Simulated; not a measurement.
## Si2Ni (Fm-3m): pressure against volume, fitted and tested on a withheld row

System: Si2Ni (Fm-3m), 2 Si and 1 Ni in the cell. From the study “Phonons of Si2Ni (Fm-3m) against volume”.

Method: DFT PBEsol, scalar-relativistic, plane waves, PAW; PAW set soft_1. Settings shared by all rows: cutoff 420 eV. The runs are without spin polarisation, although Ni often carries a moment. The PAW files were made for PBE; the program adapts parts of them to the functional of the run, but their partial waves stay those of PBE, an approximation that was not tested in this session. Only the zone centre was solved, so an instability at another wavevector cannot show here.

Each row is one cell with its response, relaxed at fixed volume as far as symmetry leaves anything free; energies are extrapolated to zero smearing, and E0 is that at rest; shape and atoms are relaxed in each cell where symmetry leaves them free; all runs use 16×16×16 k points and Methfessel-Paxton smearing of 0.2 eV.

Computed values, one withheld:

```
volume (Å³/atom)  pressure (GPa)
          11.742           21.47
          12.003           16.11
          12.263           11.36
          12.524               ?
          12.785            3.38
          12.916            1.64
          13.046            0.00
          13.307           -3.02
          13.568           -5.71
          13.829           -8.10
```

**Question.** What pressure should the row at volume = 12.524 Å³/atom hold? Fit a suitable law to the other rows.

**Law.** The bulk modulus is B = −dP/d ln V, and it changes with volume, so the pressure is fitted as a parabola in u = ln(V/12.916). In symbols, P = c0 + c1 u + c2 u², with pressure in GPa.

**Fit.** Least squares on 9 rows gives c0 = 1.6116, c1 = -168.935 and c2 = 404.416.

```
volume (Å³/atom)          u  computed     fit  computed − fit
          11.742  -0.095295     21.47  21.383           0.087
          12.003   -0.07331     16.11  16.170          -0.060
          12.263   -0.05188     11.36  11.465          -0.105
          12.785  -0.010194      3.38   3.376           0.004
          12.916          0      1.64   1.612           0.028
          13.046   0.010015      0.00  -0.040           0.040
          13.307   0.029823     -3.02  -3.067           0.047
          13.568   0.049247     -5.71  -5.727           0.017
          13.829   0.068301     -8.10  -8.040          -0.060
```

At V = 12.916, where u = 0, the slope gives B = −dP/d ln V = 169 GPa. The fit crosses zero pressure at u = 0.00977, V = 13.04 Å³/atom.

**Prediction.** At volume = 12.524 Å³/atom, u = -0.03082, so the law predicts 7.202 GPa. The computed value is 7.14 GPa, 0.062 below the prediction (0.9 % of it). The row lies between fitted rows, so this is an interpolation. The miss is about equal to the rms residual of the fit, 0.058.

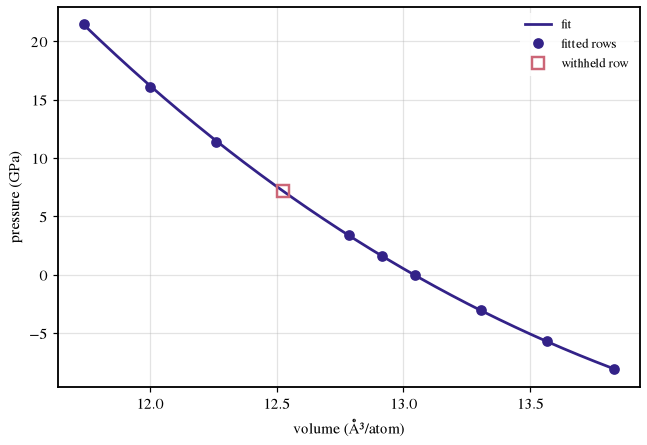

The rows, the fitted law and the withheld row.

Measured cost of this study's runs, whether or not they are used above (PBEsol, Si2Ni, 3 atoms, cutoff 420 eV), all on 4 threads of Arm Neoverse V1, shared host:

| run | k-mesh | runs | wall time |
| --- | --- | --- | --- |
| cell relaxation | 14×14×14 | 1 | 5.3 s |
| cell relaxation | 16×16×16 | 1 | 6.9 s |
| DFPT phonons | 16×16×16 | 10 | 19 to 21 s each |
| SCF | 16×16×16 | 9 | 1.7 to 2 s each |

[Logs are printed without paths, hosts, clocks, repeated set-up lines and the standing remarks that a program may print on its own settings, such as how far it seeks lower states.]

[Hosts, paths, dates, database ids (printed as entryN), source tags and the programs' standing remarks are cut or masked in the printed files.]
